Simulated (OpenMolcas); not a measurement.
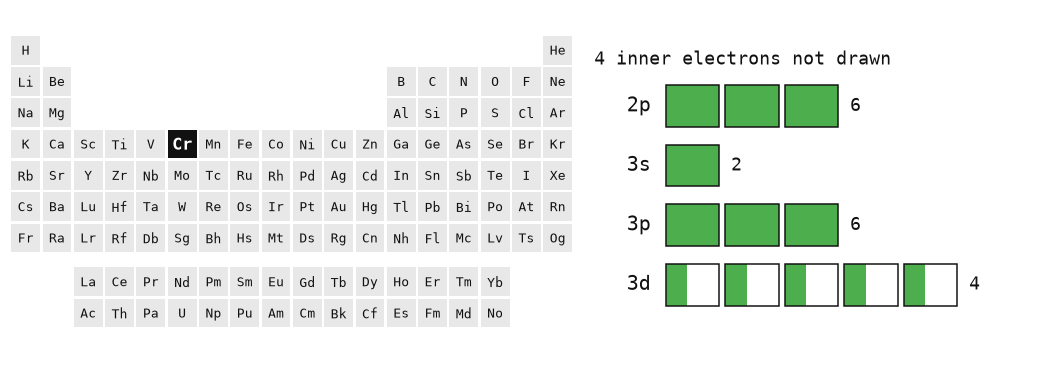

**Figure 1.** Left, the place of chromium in the periodic table; right, the outer shells of the leading configuration of the lowest level: a box for each of the 2l + 1 orbitals, shaded by the share of the shell that is filled, with the electron count at the right.

Run report: Cr²⁺, multiconfigurational calculation (part 1 of 2)

System: Cr²⁺, among 6 point charges of −1.3 e at 1.95 Å, tetragonal octahedron (D4h), axial distortion 0.88, whose field is part of the energies.
Method: state-averaged CASSCF, active space 4 electrons in the shell 3d, basis ANO-RCC-VTZP, DKH2 scalar Hamiltonian, spin-orbit coupling by RASSI with atomic mean-field integrals (OpenMolcas).

## The input
```
&GATEWAY
Coord
1

Cr 0.0 0.0 0.0
Basis=ANO-RCC-VTZP
Group=XYZ
NoMove
AngMom=0.0 0.0 0.0
AMFI
XField
3 Angstrom 0
1.950000 0.000000 0.000000 -1.300000
0.000000 1.950000 0.000000 -1.300000
0.000000 0.000000 1.716000 -1.300000
&SEWARD
&RASSCF
FileOrb=start.orb
Symmetry=1
Spin=5
nActEl=4 0 0
Inactive=3 6
Ras2=5 0
CIRoot=5 5 1
SDav=5
CIMx=300
Iter=120 100
PrWF=0.3
OrbListing=Nothing
MaxOrb=0
SupSym
1
15 4 5 6 7 8 12 13 14 15 16 17 18 19 20 21
0
>>> COPY $Project.JobIph JOB001
&RASSCF
FileOrb=start.orb
Symmetry=1
Spin=3
nActEl=4 0 0
Inactive=3 6
Ras2=5 0
CIRoot=45 45 1
SDav=45
CIMx=300
Iter=120 100
PrWF=0.3
OrbListing=Nothing
MaxOrb=0
SupSym
1
15 4 5 6 7 8 12 13 14 15 16 17 18 19 20 21
0
>>> COPY $Project.JobIph JOB002
&RASSCF
FileOrb=start.orb
Symmetry=1
Spin=1
nActEl=4 0 0
Inactive=3 6
Ras2=5 0
CIRoot=50 50 1
SDav=50
CIMx=300
Iter=120 100
PrWF=0.3
OrbListing=Nothing
MaxOrb=0
SupSym
1
15 4 5 6 7 8 12 13 14 15 16 17 18 19 20 21
0
>>> COPY $Project.JobIph JOB003
&RASSI
NrOfJobIphs=3 5 45 50
1 2 3 4 5
1 2 3 4 5 6 7 8 9 10 11 12 13 14 15 16 17 18 19 20 21 22 23 24 25 26 27
28 29 30 31 32 33 34 35 36 37 38 39 40 41 42 43 44 45
1 2 3 4 5 6 7 8 9 10 11 12 13 14 15 16 17 18 19 20 21 22 23 24 25 26 27
28 29 30 31 32 33 34 35 36 37 38 39 40 41 42 43 44 45 46 47 48 49 50
IphNames
JOB001
JOB002
JOB003
EJob
SpinOrbit
DIPRint=1.0
SOCoupling=1000.0
Subsets=2
Property=9
'ANGMOM' 1 'ANGMOM' 2 'ANGMOM' 3 'MLTPL  1' 1 'MLTPL  1' 2 'MLTPL  1' 3
'AMFI' 1 'AMFI' 2 'AMFI' 3
SOProperty=3
'ANGMOM' 1 'ANGMOM' 2 'ANGMOM' 3
```

The file start.orb holds starting orbitals from an earlier step. A driver script formed the levels outside the program, from RASSI's spin-orbit matrix and the active-space energies, averaged over the components of each term or state.

Hardware: 1 thread of Arm Neoverse V2, 24 GiB of memory available, shared host.

Run as:
```bash
OMP_NUM_THREADS=1 MOLCAS_MEM=1689 MOLCAS_PROJECT=a pymolcas a.inp > a.log  # once for each step of the input, in one work folder
```

## Log (extracts)
```
--- SEWARD ---
Basis set label: CR.ANO-RCC...6S5P3D2F1G.

      Electronic valence basis set:
      ------------------
      Associated Effective Charge  24.000000 au
      Associated Actual Charge     24.000000 au
      Nuclear Model: Point charge

      Shell  nPrim  nBasis  Cartesian Spherical Contaminant
         s      21       6        X
         p      15       5        X
         d      10       3                 X
         f       6       2                 X
         g       4       1                 X
                  Relativistic Douglas-Kroll-Hess integrals:
                    - DKH order of Hamiltonian: 2
                    - DKH order of Properties : 0
                  Atomic mean-field integrals
--- RASSCF ---
Wave function specifications:
      -----------------------------

      Number of closed shell electrons          18
      Number of electrons in active shells       4
      Max number of holes in RAS1 space          0
      Max nr of electrons in RAS3 space          0
      Number of inactive orbitals                9
      Number of active orbitals                  5
      Number of secondary orbitals              45
      Spin quantum number                      2.0
      State symmetry                             1
Orbital specifications:
      -----------------------

      Symmetry species                           1   2
                                                ag  au
      Frozen orbitals                            0   0
      Inactive orbitals                          3   6
      Active orbitals                            5   0
      RAS1 orbitals                              0   0
      RAS2 orbitals                              5   0
      RAS3 orbitals                              0   0
      Secondary orbitals                        22  23
      Deleted orbitals                           0   0
      Number of basis functions                 30  29
      Number of CSFs                             5
      Number of root(s) required                 5
      Iter CI   SX   CI       RASSCF       Energy    max ROT     max BLB   max BLB  Level Ln srch  Step   QN
          iter iter root      energy       change     param      element    value   shift minimum  type update
 Nr of preliminary CI iterations:   1
      Total energies have been shifted. Add                -1000.00 au
        1   1   13    0   -53.23719087    0.00E+00  -1.97E-01*   6  12 2 -1.81E-01*  0.00   0.00    SX    NO
        2   1   15    0   -53.28327458   -4.61E-02* -1.50E-01*   5  11 2  1.73E-01*  0.00   0.00    SX    NO
        3   1   14    0   -53.27800307    5.27E-03* -1.38E-01*   6  12 2 -1.41E-01*  0.00   0.00    SX    NO
        4   1   15    0   -53.29172312   -1.37E-02*  1.26E-01*   5  11 2  1.29E-01*  0.00   0.00    SX    NO
        5   1   14    0   -53.28678589    4.94E-03* -3.88E-02    5  11 2 -1.18E-01*  0.00   0.48    LS   YES
        6   1   14    0   -53.30500710   -1.82E-02*  4.92E-02    6  12 2 -3.99E-02*  0.00   1.70    SX   YES
        7   1   14    0   -53.30781858   -2.81E-03*  1.57E-02    5  11 2  3.14E-02*  0.00   0.65    QN   YES
        8   1   11    0   -53.30892984   -1.11E-03*  1.45E-03    5  13 1  9.43E-04*  0.00   0.97    QN   YES
        9   1    9    0   -53.30893512   -5.28E-06*  1.50E-04    5  18 1 -2.61E-04*  0.00   1.09    QN   YES
       10   1    8    0   -53.30893530   -1.85E-07*  2.29E-05    3  10 1  4.97E-05   0.00   0.97    QN   YES
       11   1    5    0   -53.30893530   -2.25E-09  -2.92E-06    3  10 1  3.48E-06   0.00   1.01    QN   YES
      Convergence after 11 iterations
       12   1    5    0   -53.30893530   -2.11E-11  -2.92E-06    8  21 1 -8.46E-07   0.00   1.01    QN   YES
      Natural orbitals and occupation numbers for root  1
      sym 1:   1.000000   1.000000  -0.000000   1.000000   1.000000
      Natural orbitals and occupation numbers for root  2
      sym 1:   1.000000   1.000000   1.000000   1.000000   0.000000
      Natural orbitals and occupation numbers for root  3
      sym 1:   1.000000  -0.000000   1.000000   1.000000   1.000000
::    RASSCF root number  1 Total energy:  -1053.33740511
::    RASSCF root number  2 Total energy:  -1053.31182904
::    RASSCF root number  3 Total energy:  -1053.30290085
::    RASSCF root number  4 Total energy:  -1053.30290085
::    RASSCF root number  5 Total energy:  -1053.28964065
--- RASSCF ---
Wave function specifications:
      -----------------------------

      Number of closed shell electrons          18
      Number of electrons in active shells       4
      Max number of holes in RAS1 space          0
      Max nr of electrons in RAS3 space          0
      Number of inactive orbitals                9
      Number of active orbitals                  5
      Number of secondary orbitals              45
      Spin quantum number                      1.0
      State symmetry                             1
Orbital specifications:
      -----------------------

      Symmetry species                           1   2
                                                ag  au
      Frozen orbitals                            0   0
      Inactive orbitals                          3   6
      Active orbitals                            5   0
      RAS1 orbitals                              0   0
      RAS2 orbitals                              5   0
      RAS3 orbitals                              0   0
      Secondary orbitals                        22  23
      Deleted orbitals                           0   0
      Number of basis functions                 30  29
      Number of CSFs                            45
      Number of root(s) required                45
      Iter CI   SX   CI       RASSCF       Energy    max ROT     max BLB   max BLB  Level Ln srch  Step   QN
          iter iter root      energy       change     param      element    value   shift minimum  type update
 Nr of preliminary CI iterations:   1
      Total energies have been shifted. Add                -1000.00 au
        1   1   10    0   -53.17168707    0.00E+00  -4.05E-02    4  12 1 -1.62E-02*  0.00   0.00    SX    NO
        2   1   13    0   -53.17211168   -4.25E-04* -3.46E-02    4  11 2 -3.07E-02*  0.00   0.00    SX    NO
        3   1   14    0   -53.17219577   -8.41E-05* -3.56E-02    5  10 2  2.92E-02*  0.00   0.00    SX    NO
        4   1   13    0   -53.17201036    1.85E-04*  3.60E-02    5  10 2 -3.11E-02*  0.00   0.00    SX    NO
        5   1   14    0   -53.17207621   -6.59E-05*  3.22E-02    5  10 2  3.17E-02*  0.00   0.50    SX   YES
        6   1   13    0   -53.17254220   -4.66E-04* -2.57E-02    5  10 2 -2.42E-02*  0.00   0.56    SX   YES
        7   1   13    0   -53.17287276   -3.31E-04*  2.11E-02    5  10 2  2.01E-02*  0.00   0.56    SX   YES
        8   1   12    0   -53.17298840   -1.16E-04*  1.85E-02    5  10 2 -1.70E-02*  0.00   0.53    SX   YES
        9   1   12    0   -53.17310056   -1.12E-04* -1.63E-02    5  10 2  1.50E-02*  0.00   0.54    SX   YES
       10   1   12    0   -53.17314788   -4.73E-05*  1.48E-02    5  10 2 -1.34E-02*  0.00   0.52    SX   YES
        ...
       60   1   11    0   -53.17338208    7.88E-09   3.14E-03    5  10 2 -3.88E-03*  0.00   0.50    SX   YES
       61   1   10    0   -53.17339969   -1.76E-05* -8.96E-04    5  10 2  1.57E-03*  0.00   0.71    QN   YES
       62   1    6    0   -53.17340304   -3.35E-06* -5.32E-06    4  12 1  3.29E-06   0.00   1.00    QN   YES
       63   1    4    0   -53.17340304   -5.37E-11   4.07E-07    4  17 1 -6.59E-07   0.00   0.97    QN   YES
      Convergence after 63 iterations
       64   1    4    0   -53.17340304   -2.50E-12   4.07E-07    3  11 1 -1.43E-07   0.00   0.97    QN   YES
      Natural orbitals and occupation numbers for root  1
      sym 1:   1.871821   0.999926   0.061599   0.999926   0.066728
      Natural orbitals and occupation numbers for root  2
      sym 1:   1.024916   0.973612   0.024695   1.694712   0.282065
      Natural orbitals and occupation numbers for root  3
      sym 1:   1.024916   1.694712   0.024695   0.973612   0.282065
::    RASSCF root number  1 Total energy:  -1053.26053735
::    RASSCF root number  2 Total energy:  -1053.25193472
::    RASSCF root number  3 Total energy:  -1053.25193472
::    RASSCF root number  4 Total energy:  -1053.24326989
::    RASSCF root number  5 Total energy:  -1053.23542856
::    RASSCF root number  6 Total energy:  -1053.23501291
::    RASSCF root number  7 Total energy:  -1053.23501291
::    RASSCF root number  8 Total energy:  -1053.23439133
::    RASSCF root number  9 Total energy:  -1053.22861649
::    RASSCF root number 10 Total energy:  -1053.22740003
::    RASSCF root number 11 Total energy:  -1053.22740003
::    RASSCF root number 12 Total energy:  -1053.22007152
::    RASSCF root number 13 Total energy:  -1053.21996036
::    RASSCF root number 14 Total energy:  -1053.21238538
::    RASSCF root number 15 Total energy:  -1053.21238538
::    RASSCF root number 16 Total energy:  -1053.20898420
::    RASSCF root number 17 Total energy:  -1053.20612957
::    RASSCF root number 18 Total energy:  -1053.20612957
::    RASSCF root number 19 Total energy:  -1053.20008187
::    RASSCF root number 20 Total energy:  -1053.19932837
::    RASSCF root number 21 Total energy:  -1053.19609465
::    RASSCF root number 22 Total energy:  -1053.19510473
::    RASSCF root number 23 Total energy:  -1053.19428056
::    RASSCF root number 24 Total energy:  -1053.19428056
::    RASSCF root number 25 Total energy:  -1053.18359318
::    RASSCF root number 26 Total energy:  -1053.18359318
::    RASSCF root number 27 Total energy:  -1053.18036328
::    RASSCF root number 28 Total energy:  -1053.17295207
::    RASSCF root number 29 Total energy:  -1053.17146053
::    RASSCF root number 30 Total energy:  -1053.17146053
--- RASSCF ---
Wave function specifications:
      -----------------------------

      Number of closed shell electrons          18
      Number of electrons in active shells       4
      Max number of holes in RAS1 space          0
      Max nr of electrons in RAS3 space          0
      Number of inactive orbitals                9
      Number of active orbitals                  5
      Number of secondary orbitals              45
      Spin quantum number                      0.0
      State symmetry                             1
Orbital specifications:
      -----------------------

      Symmetry species                           1   2
                                                ag  au
      Frozen orbitals                            0   0
      Inactive orbitals                          3   6
      Active orbitals                            5   0
      RAS1 orbitals                              0   0
      RAS2 orbitals                              5   0
      RAS3 orbitals                              0   0
      Secondary orbitals                        22  23
      Deleted orbitals                           0   0
      Number of basis functions                 30  29
      Number of CSFs                            50
      Number of root(s) required                50
      Iter CI   SX   CI       RASSCF       Energy    max ROT     max BLB   max BLB  Level Ln srch  Step   QN
          iter iter root      energy       change     param      element    value   shift minimum  type update
 Nr of preliminary CI iterations:   1
      Total energies have been shifted. Add                -1000.00 au
        1   1    9    0   -53.10650248    0.00E+00  -1.73E-02    8  16 1 -7.87E-03*  0.00   0.00    SX    NO
        2   1   12    0   -53.10663583   -1.33E-04* -1.44E-02    4  11 2 -1.53E-02*  0.00   0.00    SX    NO
        3   1   12    0   -53.10663538    4.56E-07* -1.49E-02    5  10 2  1.46E-02*  0.00   0.00    SX    NO
        4   1   12    0   -53.10660113    3.42E-05* -1.52E-02    5  10 2 -1.56E-02*  0.00   0.00    SX    NO
        5   1   13    0   -53.10659424    6.89E-06*  1.04E-02    5  10 2  1.61E-02*  0.00   0.50    SX   YES
        6   1   11    0   -53.10689356   -2.99E-04*  2.74E-03    5  10 2 -5.67E-03*  0.00   0.73    QN   YES
        7   1    9    0   -53.10693988   -4.63E-05*  1.33E-04    6  12 2 -1.63E-04*  0.00   1.04    QN   YES
        8   1    6    0   -53.10693995   -6.96E-08*  5.38E-06    4  17 1 -6.52E-06   0.00   0.99    QN   YES
        9   1    4    0   -53.10693995   -1.39E-10  -5.53E-07    4  11 2  2.33E-06   0.00   0.93    QN   YES
      Convergence after  9 iterations
       10   1    4    0   -53.10693995   -3.64E-12  -5.53E-07    3  11 1 -1.93E-07   0.00   0.93    QN   YES
      Natural orbitals and occupation numbers for root  1
      sym 1:   0.996104   0.996104   0.070923   1.719768   0.217101
      Natural orbitals and occupation numbers for root  2
      sym 1:   0.999078   0.999078   0.043095   1.562632   0.396116
      Natural orbitals and occupation numbers for root  3
      sym 1:   1.730043   0.895692   0.080970   1.092930   0.200365
::    RASSCF root number  1 Total energy:  -1053.21690805
::    RASSCF root number  2 Total energy:  -1053.21444867
::    RASSCF root number  3 Total energy:  -1053.20786517
::    RASSCF root number  4 Total energy:  -1053.20786517
::    RASSCF root number  5 Total energy:  -1053.20363389
::    RASSCF root number  6 Total energy:  -1053.19734935
::    RASSCF root number  7 Total energy:  -1053.19474303
::    RASSCF root number  8 Total energy:  -1053.19070006
::    RASSCF root number  9 Total energy:  -1053.18731795
::    RASSCF root number 10 Total energy:  -1053.18731795
::    RASSCF root number 11 Total energy:  -1053.18514942
::    RASSCF root number 12 Total energy:  -1053.18514942
::    RASSCF root number 13 Total energy:  -1053.18311075
::    RASSCF root number 14 Total energy:  -1053.16927512
::    RASSCF root number 15 Total energy:  -1053.16556268
::    RASSCF root number 16 Total energy:  -1053.16531851
::    RASSCF root number 17 Total energy:  -1053.16531851
::    RASSCF root number 18 Total energy:  -1053.16272410
::    RASSCF root number 19 Total energy:  -1053.15877310
::    RASSCF root number 20 Total energy:  -1053.14895365
::    RASSCF root number 21 Total energy:  -1053.14094878
::    RASSCF root number 22 Total energy:  -1053.14094878
::    RASSCF root number 23 Total energy:  -1053.13789620
::    RASSCF root number 24 Total energy:  -1053.13186462
::    RASSCF root number 25 Total energy:  -1053.12927390
::    RASSCF root number 26 Total energy:  -1053.12927390
::    RASSCF root number 27 Total energy:  -1053.12924810
::    RASSCF root number 28 Total energy:  -1053.12252594
::    RASSCF root number 29 Total energy:  -1053.12252594
::    RASSCF root number 30 Total energy:  -1053.11116739
```

(Continued in part 2.) Outcome of the run: converged.

Run time: the OpenMolcas run behind this needed 32 s of wall time on one thread of Arm Neoverse V2. The machine was shared, so the time is rough.
